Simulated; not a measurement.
## Angle-resolved view of monolayer GeSe, strain +1 %

Aim: the bands that angle-resolved photoemission would see on monolayer GeSe, strain +1 %, and the vacuum level.

Main program and level: unnamed code; DFT, PBEsol, plane-wave PAW, scalar-relativistic; PAW set soft_1.

## Step 1: Starting point

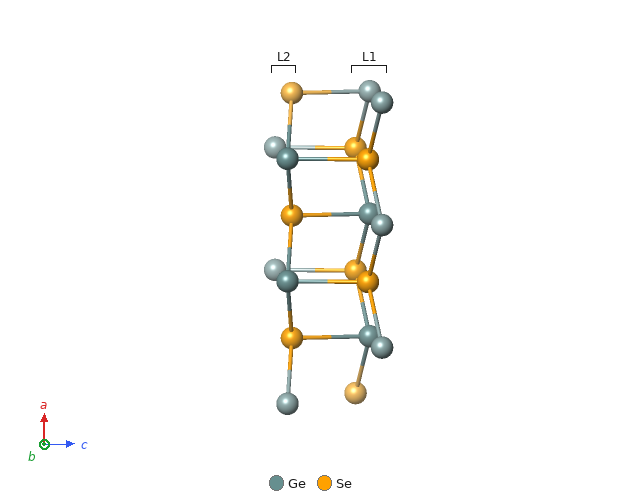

The cell as given, from the side, with the c axis across the page (germanium teal, selenium orange). 2×1×1 cells are drawn. Some periodic images of atoms are drawn too.

The cell holds 4 atoms: 2 Ge and 2 Se. Its edges and angles: a = 3.858 Å, b = 4.424 Å, c = 17.784 Å, α = 90.0°, β = 90.0°, γ = 90.0°. It derives from GeSe. How the cell was made: sheets cut from a layered crystal; 1 sheet; biaxial strain (%): 1. Regions: L1, 2 atoms (1 Se and 1 Ge); L2, 2 atoms (1 Ge and 1 Se). Vacuum lies along c.

## Step 2: Relaxation

Levels and vacuum steps follow bond lengths, so the atoms are relaxed first. A dispersion term is on.

input.yaml

```yaml
crystal:
  lattice:
    - [3.8582, 0.0, 0.0]
    - [0.0, 4.4238, 0.0]
    - [0.0, 0.0, 17.78382]
  atoms:
    - { symbol: Ge, position: [0.25, 0.394, 0.578268336] }
    - { symbol: Se, position: [0.75, 0.003, 0.561886591] }
    - { symbol: Se, position: [0.25, 0.503, 0.438113409] }
    - { symbol: Ge, position: [0.75, 0.894, 0.421731664] }
kpoints:
  mp_grid: { grid: [6, 6, 1] }
scf:
  occupations: { method: fermi_dirac, width: 0.02 }
  n_extra_bands: 8
hamiltonian:
  xc: pbesol
  pseudopotentials: { kind: paw, paw: { folder: soft_1 }, xc_functional: pbe }
  dispersion: d3bj
output:
  forces: true
  write_potential: true
  volumetric_format: []
relax:
  f_tol: 0.03
  max_steps: 45
```

Launch:

```bash
$ dft run input.yaml --threads 4 --pin off --max-ram 11264MiB --backend cpu --events-out ev --progress --plain --runs-dir out
```

Numbers of over 12 decimals in the logs are rounded to 6 here.

Log:

```text
scf.n_extra_bands = 8 over 30 filled bands (N_el = 60.0): the run solves 38 bands
Engine: dft, x86_64-unknown-linux-gnu
Pseudopotentials: kind: paw
Pseudopotential: Ge, paw, valence charge 14, recommended cutoff 420 eV (normal), soft_1/Ge.paw
Pseudopotential: Se, paw, valence charge 16, recommended cutoff 420 eV (normal), soft_1/Se.paw
Functional definition: PBEsol
  exchange = pbesol_x
  correlation = pbesol_c
Crystal: 4 atoms, lattice volume = 303.533 Å³
Basis set: ecut = 420 eV, 5933 PW (Γ), exchange–correlation on 54×60×240 points (8 copies of the dense FFT grid, shifted against one another)
Bands: 38, of which v1, the nominal top of the filled ones, is band 30 counted from 1 (29 counted from 0)
Symmetry: 4 space group operations
Space group: Pmn21 (ITA 31), of the structure as read, at distance tolerance 6.7e-5 Å
k-points: 16 of 36 (time reversal used)
Non-local potential: Ge, projectors of the file, l = 0: 2, l = 1: 2, l = 2: 3, l = 3: 1
Non-local potential: Se, projectors of the file, l = 0: 2, l = 1: 2, l = 2: 3, l = 3: 1
PAW form: soft (Blöchl's): semilocal exchange-correlation on the pseudo side does not see the compensation charge
PAW frozen core: Ge, regenerated for the run's functional, and the local potential with it (the file was generated under x = pbe(κ = 0.804, μ = 0.219515), c = pbe(β = 0.066725))
PAW frozen core: Se, regenerated for the run's functional, and the local potential with it (the file was generated under x = pbe(κ = 0.804, μ = 0.219515), c = pbe(β = 0.066725))
PAW one-centre angular grid: Ge, 590 points (default); XC on 64 Gauss nodes
PAW one-centre angular grid: Se, 590 points (default); XC on 64 Gauss nodes
Initial density: superposition of atomic densities (neutral atoms: chi_scale 0, normalization atom)
Initial wavefunctions: pseudopotential atomic-orbital guess
Functional: x = pbesol(κ = 0.804, μ = 0.123457), c = pbesol(β = 0.046)
iter 1 solved again at ethr=1.73e-3 eV; its pass at ethr=3.10e-3 eV (dr2=1.04e0 eV) is discarded
SCF iter   1: F=—  HF=-19356.975374 eV  |F-HF|=—  |Δ(HF+E_count)|=         —  Δρ=1.49e-2  dr2=1.05e0  ethr=1.73e-3  ⟨swp⟩=1.3  Hψ=3429  notcnv=0
preconditioner: auto → Resta (q_TF=auto, 2.082 Å⁻¹)  ε∞=1.9  [insulator: Δε(μ)=1.590 eV  Ē_g=9.809 eV  σ=0.020 eV  W_gap=1.00  n_scr=42 (ndim 8)  ℏωp=9.5 eV  f_vac=0.635  D(μ)=0.00/eV (n_scr^D=0)  ε∞_Penn≈1.9  vacuum switching on, ρ_ref=7.0e-3 e/Å³]
SCF iter   2: F=—  HF=-19356.723817 eV  |F-HF|=—  |Δ(HF+E_count)|=   2.52e-1  Δρ=7.20e-3  dr2=1.22e-1  ethr=1.73e-3  ⟨swp⟩=3.1  Hψ=946  notcnv=0
SCF iter   3: F=—  HF=-19356.706389 eV  |F-HF|=—  |Δ(HF+E_count)|=   1.74e-2  Δρ=3.26e-3  dr2=2.91e-2  ethr=2.03e-4  ⟨swp⟩=3.0  Hψ=1301  notcnv=0  defer=43
SCF iter   4: F=—  HF=-19356.705632 eV  |F-HF|=—  |Δ(HF+E_count)|=   7.56e-4  Δρ=4.99e-4  dr2=7.00e-4  ethr=4.85e-5  ⟨swp⟩=2.3  Hψ=751  notcnv=0  defer=43
SCF iter   5: F=—  HF=-19356.706061 eV  |F-HF|=—  |Δ(HF+E_count)|=   4.29e-4  Δρ=1.45e-4  dr2=5.90e-5  ethr=1.17e-6  ⟨swp⟩=2.0  Hψ=1117  notcnv=0  defer=43
SCF iter   6: F=-19356.706147 eV  HF=-19356.706150 eV  |F-HF|=3.12e-6  |Δ(HF+E_count)|=   8.84e-5  Δρ=3.43e-5  dr2=4.52e-6  ethr=3.75e-8  ⟨swp⟩=11.0  Hψ=5169  notcnv=0
SCF 1 converged in 6 iterations: F = -19356.706147 eV  dr2 = 4.52e-6
  greatest PAW one-centre occupation: 1.000 electrons in one spin orbital (limit 2), on the Se atom at site 2 (counted from 0), in its partial waves of l = 2
relax step   1: F+E_penalty+E_count = -19356.70614653 eV  Δ(F+E_penalty+E_count) = +0.000e0 eV  max|allowed force component| = 3.418e-1 eV/Å  Δτ_max = 0.0000 Å  (6 SCF iters, dr2 threshold 2.25e-5 eV, accepted)
Initial density: handed on by an earlier stage of this run
Initial wavefunctions: those handed on with the density
iter 1 solved again at ethr=5.54e-5 eV; its pass at ethr=3.10e-3 eV (dr2=3.32e-2 eV) is discarded
SCF iter   1: F=—  HF=-19356.768237 eV  |F-HF|=—  |Δ(HF+E_count)|=         —  Δρ=4.37e-3  dr2=3.19e-2  ethr=5.54e-5  ⟨swp⟩=1.9  Hψ=2408  notcnv=0  defer=50
preconditioner: auto → Resta (q_TF=auto, 2.082 Å⁻¹)  ε∞=2.0  [insulator: Δε(μ)=1.414 eV  Ē_g=9.599 eV  σ=0.020 eV  W_gap=1.00  n_scr=42 (ndim 8)  ℏωp=9.5 eV  f_vac=0.655  D(μ)=0.00/eV (n_scr^D=0)  ε∞_Penn≈2.0  vacuum switching on, ρ_ref=6.7e-3 e/Å³]
SCF iter   2: F=—  HF=-19356.763402 eV  |F-HF|=—  |Δ(HF+E_count)|=   4.84e-3  Δρ=2.25e-3  dr2=6.67e-3  ethr=5.32e-5  ⟨swp⟩=2.1  Hψ=740  notcnv=0  defer=50
SCF iter   3: F=—  HF=-19356.763096 eV  |F-HF|=—  |Δ(HF+E_count)|=   3.06e-4  Δρ=4.31e-4  dr2=7.16e-4  ethr=1.11e-5  ⟨swp⟩=2.4  Hψ=767  notcnv=0  defer=50
SCF iter   4: F=—  HF=-19356.762940 eV  |F-HF|=—  |Δ(HF+E_count)|=   1.56e-4  Δρ=1.05e-4  dr2=2.39e-5  ethr=1.19e-6  ⟨swp⟩=2.4  Hψ=905  notcnv=0  defer=50
SCF iter   5: F=-19356.762942 eV  HF=-19356.762943 eV  |F-HF|=1.45e-6  |Δ(HF+E_count)|=   3.31e-6  Δρ=3.25e-5  dr2=3.10e-6  ethr=1.22e-8  ⟨swp⟩=11.0  Hψ=5032  notcnv=0
SCF 2 converged in 5 iterations: F = -19356.762942 eV  dr2 = 3.10e-6
relax step   2: F+E_penalty+E_count = -19356.76294167 eV  Δ(F+E_penalty+E_count) = -5.680e-2 eV  max|allowed force component| = 1.127e-1 eV/Å  Δτ_max = 0.1254 Å  (5 SCF iters, dr2 threshold 7.30e-6 eV, accepted)
SCF iter   1: F=—  HF=-19356.773975 eV  |F-HF|=—  |Δ(HF+E_count)|=         —  Δρ=2.79e-3  dr2=1.28e-2  ethr=2.66e-4  ⟨swp⟩=4.2  Hψ=1509  notcnv=0  defer=43
preconditioner: auto → Resta (q_TF=auto, 2.082 Å⁻¹)  ε∞=2.0  [insulator: Δε(μ)=1.330 eV  Ē_g=9.571 eV  σ=0.020 eV  W_gap=1.00  n_scr=42 (ndim 8)  ℏωp=9.5 eV  f_vac=0.655  D(μ)=0.00/eV (n_scr^D=0)  ε∞_Penn≈2.0  vacuum switching on, ρ_ref=6.6e-3 e/Å³]
SCF iter   2: F=—  HF=-19356.772260 eV  |F-HF|=—  |Δ(HF+E_count)|=   1.71e-3  Δρ=1.44e-3  dr2=3.11e-3  ethr=2.13e-5  ⟨swp⟩=2.0  Hψ=901  notcnv=0  defer=43
SCF iter   3: F=—  HF=-19356.772145 eV  |F-HF|=—  |Δ(HF+E_count)|=   1.15e-4  Δρ=2.73e-4  dr2=5.39e-4  ethr=5.18e-6  ⟨swp⟩=2.0  Hψ=754  notcnv=0  defer=43
SCF iter   4: F=—  HF=-19356.772027 eV  |F-HF|=—  |Δ(HF+E_count)|=   1.18e-4  Δρ=7.97e-5  dr2=1.26e-5  ethr=8.98e-7  ⟨swp⟩=2.0  Hψ=681  notcnv=0  defer=43
SCF iter   5: F=—  HF=-19356.772004 eV  |F-HF|=—  |Δ(HF+E_count)|=   2.33e-5  Δρ=2.17e-5  dr2=2.08e-6  ethr=2.11e-8  ⟨swp⟩=2.0  Hψ=981  notcnv=0  defer=43
SCF iter   6: F=—  HF=-19356.772003 eV  |F-HF|=—  |Δ(HF+E_count)|=   7.96e-7  Δρ=7.52e-6  dr2=3.21e-7  ethr=3.46e-9  ⟨swp⟩=2.0  Hψ=1045  notcnv=0  defer=43
SCF iter   7: F=-19356.772003 eV  HF=-19356.772003 eV  |F-HF|=1.33e-8  |Δ(HF+E_count)|=   2.09e-8  Δρ=1.87e-6  dr2=1.20e-8  ethr=1.67e-10  ⟨swp⟩=9.8  Hψ=3676  notcnv=0
SCF 3 converged in 7 iterations: F = -19356.772003 eV  dr2 = 1.20e-8
relax step   3: F+E_penalty+E_count = -19356.77200321 eV  Δ(F+E_penalty+E_count) = -9.062e-3 eV  max|allowed force component| = 5.469e-2 eV/Å  Δτ_max = 0.0813 Å  (7 SCF iters, accepted)
SCF iter   1: F=—  HF=-19356.773900 eV  |F-HF|=—  |Δ(HF+E_count)|=         —  Δρ=9.41e-4  dr2=1.47e-3  ethr=2.12e-5  ⟨swp⟩=4.8  Hψ=1456  notcnv=0  defer=48
preconditioner: auto → Resta (q_TF=auto, 2.082 Å⁻¹)  ε∞=2.0  [insulator: Δε(μ)=1.331 eV  Ē_g=9.563 eV  σ=0.020 eV  W_gap=1.00  n_scr=42 (ndim 8)  ℏωp=9.5 eV  f_vac=0.654  D(μ)=0.00/eV (n_scr^D=0)  ε∞_Penn≈2.0  vacuum switching on, ρ_ref=6.6e-3 e/Å³]
SCF iter   2: F=—  HF=-19356.773667 eV  |F-HF|=—  |Δ(HF+E_count)|=   2.34e-4  Δρ=4.86e-4  dr2=3.26e-4  ethr=2.45e-6  ⟨swp⟩=1.6  Hψ=779  notcnv=0  defer=48
SCF iter   3: F=—  HF=-19356.773646 eV  |F-HF|=—  |Δ(HF+E_count)|=   2.09e-5  Δρ=9.32e-5  dr2=3.47e-5  ethr=5.44e-7  ⟨swp⟩=2.9  Hψ=1015  notcnv=0  defer=48
SCF iter   4: F=—  HF=-19356.773599 eV  |F-HF|=—  |Δ(HF+E_count)|=   4.66e-5  Δρ=2.46e-5  dr2=1.16e-6  ethr=5.78e-8  ⟨swp⟩=2.0  Hψ=1040  notcnv=0  defer=48
SCF iter   5: F=—  HF=-19356.773599 eV  |F-HF|=—  |Δ(HF+E_count)|=   2.36e-7  Δρ=6.60e-6  dr2=1.11e-7  ethr=1.94e-9  ⟨swp⟩=2.4  Hψ=1013  notcnv=0  defer=48
SCF iter   6: F=-19356.773600 eV  HF=-19356.773600 eV  |F-HF|=1.26e-8  |Δ(HF+E_count)|=   6.06e-8  Δρ=1.37e-6  dr2=8.02e-9  ethr=1.67e-10  ⟨swp⟩=9.0  Hψ=3622  notcnv=0
SCF 4 converged in 6 iterations: F = -19356.773600 eV  dr2 = 8.02e-9
  greatest PAW one-centre occupation: 1.000 electrons in one spin orbital (limit 2), on the Se atom at site 1 (counted from 0), in its partial waves of l = 2
relax step   4: F+E_penalty+E_count = -19356.77359954 eV  Δ(F+E_penalty+E_count) = -1.596e-3 eV  max|allowed force component| = 7.973e-3 eV/Å  Δτ_max = 0.0258 Å  (6 SCF iters, accepted)
NSCF: frozen V_eff on 16 k-points
the band table was solved once a step of the walk had ended and its energy, with any forces and stress, was formed, with the checks that follow a solve (3273 applications of the Hamiltonian). They found nothing against the state; the energy, forces and stress were not computed again (output.eigenvalues in the input reference)
SCF converged after 6 iterations
Free energy (F): -19356.773600 eV
Harris-Foulkes:  -19356.773600 eV  (|F-HF|=1.26e-8)
Internal energy: -19356.773600 eV  (E = F + TS)
E sigma→0 (E₀):  -19356.773600 eV
Fermi energy:    -0.189792 eV
--- Per-component energies (eV) ---
  E_band       = -1598.585633
  E_kinetic    = 402.509374
  E_local      = -40800.472571  (includes V_loc(G=0)·N_el)
  E_nonlocal   = -276.740753
  E_hartree    = 20162.475532
  E_xc         = -310.818037
  E_vxc        = -309.556410  (∫ρ·V_xc dr)
  E_paw        = -8104.732130  (= ΣΔE_a)
  E_vpaw       = -939.260932  (= ΣTr[D̂ρ^β])
  E_aug_tail   = -0.000732  (compensation charges beyond the density's cutoff)
  E_ewald      = 9567.890522
  E_disp       = -0.737582  (pairwise vdW)
  E_core_change = 3.852779  (= ΣΔE_core)
  E_smearing   = -0.000000  (= −TS)
  E_closure    = 0.000000  (closes the sum)
  Σ components = -19356.773600   (vs F -19356.773600, Δ=0.00e0)
--- Forces (eV/Å), atoms counted from 1 ---
  atom   1  Ge     0.00000000    -0.00500558    -0.00797297
  atom   2  Se    -0.00000000     0.00500315     0.00701386
  atom   3  Se    -0.00000000     0.00500315    -0.00701386
  atom   4  Ge     0.00000000    -0.00500558     0.00797297
  max |Σ_I F_I| component: 4.87e-6 eV/Å
--- Band table (eV; the first three rows and the last of 16) ---
  k-point 0: bands = [... 26 lower, -3.7736, -2.6137, -2.3615, -1.3373, 0.8356, 1.8665, 2.5576, 3.2285, ... 4 higher]
  k-point 1: bands = [... 26 lower, -3.6193, -2.3230, -1.9787, -1.5975, 0.9669, 1.9291, 2.0659, 2.6586, ... 4 higher]
  k-point 2: bands = [... 26 lower, -3.0998, -2.3429, -1.9773, -0.8544, 0.7223, 1.4327, 1.9242, 1.9504, ... 4 higher]
  k-point 15: bands = [... 26 lower, -4.4770, -4.4770, -2.4138, -2.4138, 2.4409, 2.4409, 4.2140, 4.2140, ... 4 higher]
--- Relaxed structure (4 steps of the walk, 4 accepted, 0 SCFs on fresh bases) ---
  F+E_penalty+E_count = -19356.77359954 eV   max|allowed force component| = 7.973e-3 eV/Å
  atoms:
    - { symbol: Ge, position: [0.250000, 0.398017, 0.568595] }
    - { symbol: Se, position: [0.75, -0.00101704, 0.570246] }
    - { symbol: Se, position: [0.250000, 0.498983, 0.429754] }
    - { symbol: Ge, position: [0.75, 0.898017, 0.431405] }
```

Run time: 10 s. Hardware: 4 threads of Intel Xeon Platinum 8375C at 2.90GHz (Ice Lake), shared host; peak memory 0.7 GiB; 38 s of CPU time.

The steps of the relaxation:

```tsv
step	energy less that of the first step (eV)	largest force component (eV/Å)
1	0.0000	0.3418
2	-0.0568	0.1127
3	-0.0659	0.0547
4	-0.0675	0.0080
```

Forces are held to the 4 operations that the run works with; a distortion that breaks them can't arise in this run.

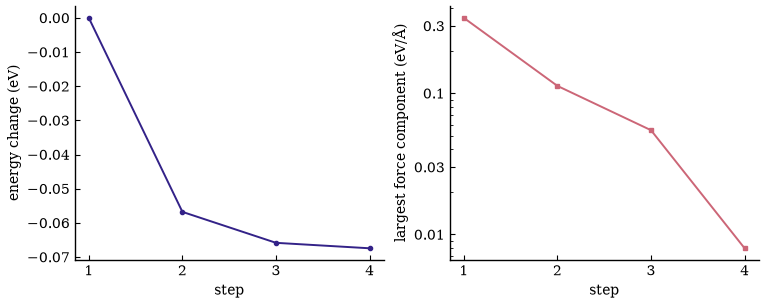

Energy and largest force along the relaxation.

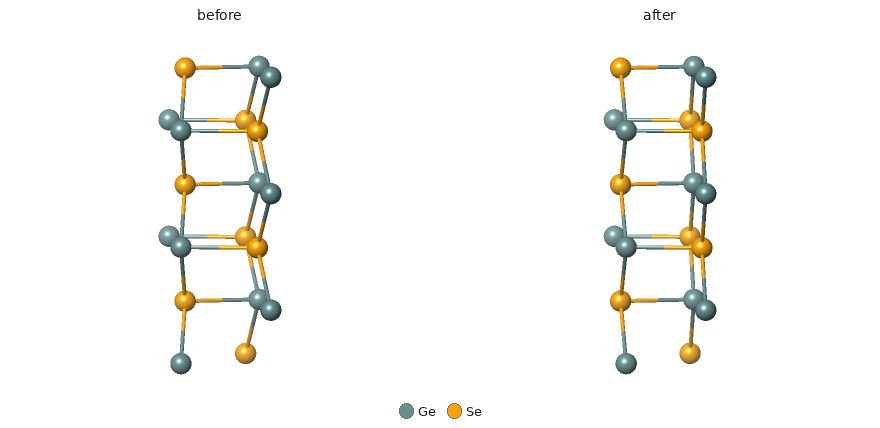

The structure before and after the relaxation, drawn at the same scale.

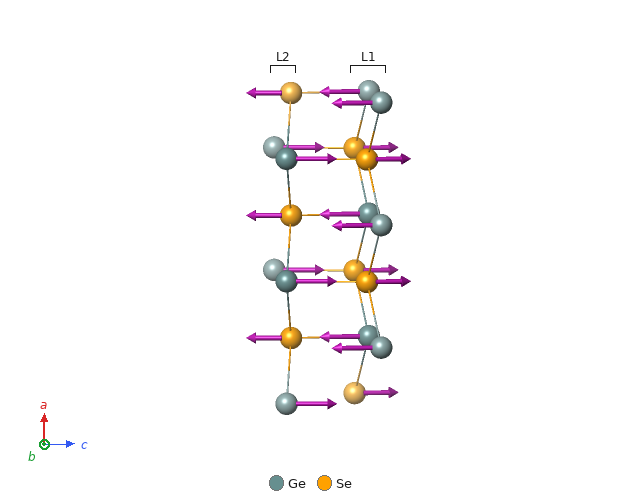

Displacements in the relaxation, exaggerated; the longest in the cell stands for 0.17 Å. 2×1×1 cells are drawn. Some periodic images of atoms are drawn too.

The atoms that moved most (Å):

```tsv
atom	dx	dy	dz	length
Ge4	0.000	0.018	0.172	0.173
Ge1	0.000	0.018	-0.172	0.173
Se3	0.000	-0.018	-0.149	0.150
Se2	0.000	-0.018	0.149	0.150
```

Final coordinates:

```xyz
4
Lattice="3.8582 0.0000 0.0000 0.0000 4.4238 0.0000 0.0000 0.0000 17.7838" Properties=species:S:1:pos:R:3
Ge    0.9645    1.7607   10.1118
Se    2.8937   -0.0045   10.1412
Se    0.9645    2.2074    7.6427
Ge    2.8937    3.9726    7.6720
```

This step gave:

| Quantity | Value |
| --- | --- |
| free energy | -19356.7736 eV |
| Fermi energy | -0.1898 eV |
| symmetry operations | 4 |
| gap on the k-mesh | 1.329 eV |
| ionisation potential, upper face | 4.767 eV |
| upper vacuum level less the lowest empty level (Kohn–Sham affinity) | 3.438 eV |
| ionisation potential, lower face | 4.767 eV |

The relaxation ends 17 meV an atom lower, with a largest force component of 0.0080 eV/Å.

(Part 1 of 2 ends here.)

[Logs are printed without paths, hosts, clocks, repeated set-up lines and the standing remarks that a program may print on its own settings, such as how far it seeks lower states.]

[Hosts, paths, dates, database ids (printed as entryN), source tags and the programs' standing remarks are cut or masked in the printed files.]

[Maps of the electrostatic potential energy from the program leave out the sawtooth potential of an applied field or a dipole correction, so their vacuum need not be flat; work functions include it.]
